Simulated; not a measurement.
# Si: how well the lattice conducts heat

Si (space group Fd3̄m, No. 227); a = 5.444 Å. r²SCAN force constants from the program, at the computed lattice constants; third-order terms from a 3 × 3 × 3 supercell, between atoms up to 4.7 Å apart, 19 × 19 × 19 phonon wavevectors.

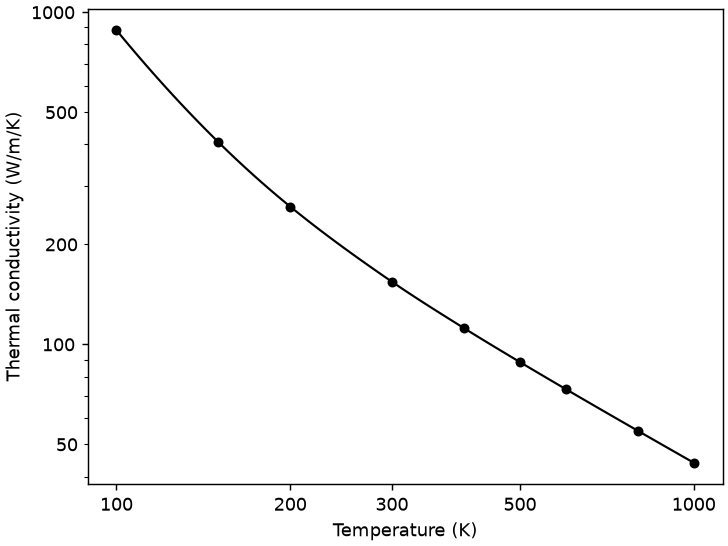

At 300 K the lattice conducts 150 W/m/K. From 300 K up the conductivity falls as T to the power −1.04, close to the 1/T that scattering between three phonons gives. Three-phonon scattering and scattering by natural isotopes are included, solved beyond the relaxation-time approximation. Four-phonon processes, which would lower the values, aren't included, nor are surfaces and defects, which limit real samples at low temperature.

The crystal structure behind this run, an ordinary form of Si, was measured under non-ambient conditions.

Cost of the run (finite-displacement phonons and thermal conductivity, r2SCAN, Si, 2 atoms in the unit cell, k-mesh 6×6×6, cutoff 500 eV, q-mesh 6×6×6, third-order supercell 3×3×3, dense mesh 19×19×19): 31 min of wall time on 8 threads of Intel Xeon at 2.70GHz, shared host.
